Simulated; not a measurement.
Related calculations, starting from CaHBr (layers cut from the bulk crystal).

The cell holds 6 atoms: 2 Br, 2 Ca and 2 H. Its edges and angles: a = 3.730 Å, b = 3.730 Å, c = 33.700 Å, α = 90.0°, β = 90.0°, γ = 90.0°. It derives from CaHBr. Vacuum lies along c.

```xyz
6
Lattice="3.7302 0.0000 0.0000 0.0000 3.7302 0.0000 0.0000 0.0000 33.7000" Properties=species:S:1:pos:R:3
Br    0.0000    1.8651   14.2278
Ca    1.8651    0.0000   15.5728
H     1.8651    1.8651   16.8500
H     0.0000    0.0000   16.8500
Ca    0.0000    1.8651   18.1272
Br    1.8651    0.0000   19.4722
```

The structure was relaxed with PBEsol-D3(BJ). The runs that relaxed it are not among those shown. PAW set soft_2, made with PBE.

G0W0 on PBEsol, 4×4×1 mesh, default PAW files, bands and screening cutoff raised together. Program: an electronic-structure code.

```csv
run,1000 / bands,G0W0 gap (eV)
"1043 bands, 97.5 eV",0.9588,7.057
"575 bands, 65 eV",1.739,6.991
"109 bands, 19.5 eV",9.174,7.056
```

Q: Fit the values against 1000 / bands by a straight line and predict the withheld run, 277 bands, 39 eV (1000 / bands = 3.61). How good is the prediction?

Least squares: the means are x = 3.957 and y = 7.035 eV; Σ(x − x̄)(y − ȳ) = 0.1403 and Σ(x − x̄)² = 41.13, so the slope is 0.003412.

G0W0: 7.021 +0.00341 x eV, with an r.m.s. residual of 0.028 eV. It predicts 7.034 eV; the run gave 6.931 eV, a miss of −0.103 eV, 82 % of the range of the series. The form is too simple for this series.

With all rows in place the slope between neighbours lies between -0.08486 and +0.02244, so the series is no line and its intercept is not to be trusted.

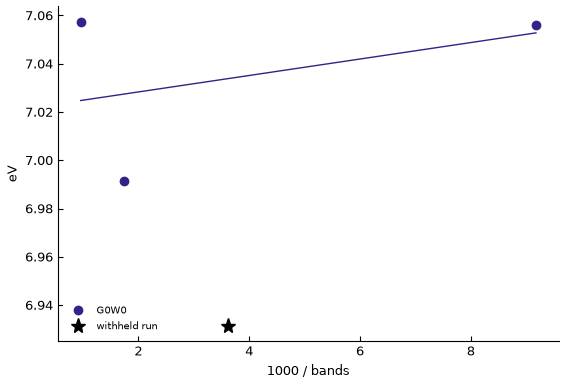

The fit and the withheld run.

Limits: not at the basis limit; coarse mesh for a sheet; no spin-orbit coupling.

[Paths, hosts, dates, memory and timing lines, banners, echoed tables and standing remarks are left out of the program output.]

Measured cost of this study's runs, whether or not they are used above (G0W0, PBEsol, CaHBr, 6 atoms, k-mesh 4×4×1, cutoff 420 eV, contour deformation), all on 8 threads of Arm Neoverse V2, shared host:

| empty bands | screening cutoff | wall time |
| --- | --- | --- |
| 557 | 65 eV | 70 s |
| 259 | 39 eV | 18 s |
| 91 | 19.5 eV | 6.4 s |
| 1025 | 97.5 eV | 4 min |

[Logs are printed without paths, hosts, clocks, repeated set-up lines and the standing remarks that a program may print on its own settings, such as how far it seeks lower states.]

[Runs of the session that timed out or met a known fault of the program may be left out.]

[Cells called generated may have been cut or substituted from an entry of the Crystallography Open Database or the Materials Project.]

[Hosts, paths, dates, database ids (printed as entryN), source tags and the programs' standing remarks are cut or masked in the printed files.]
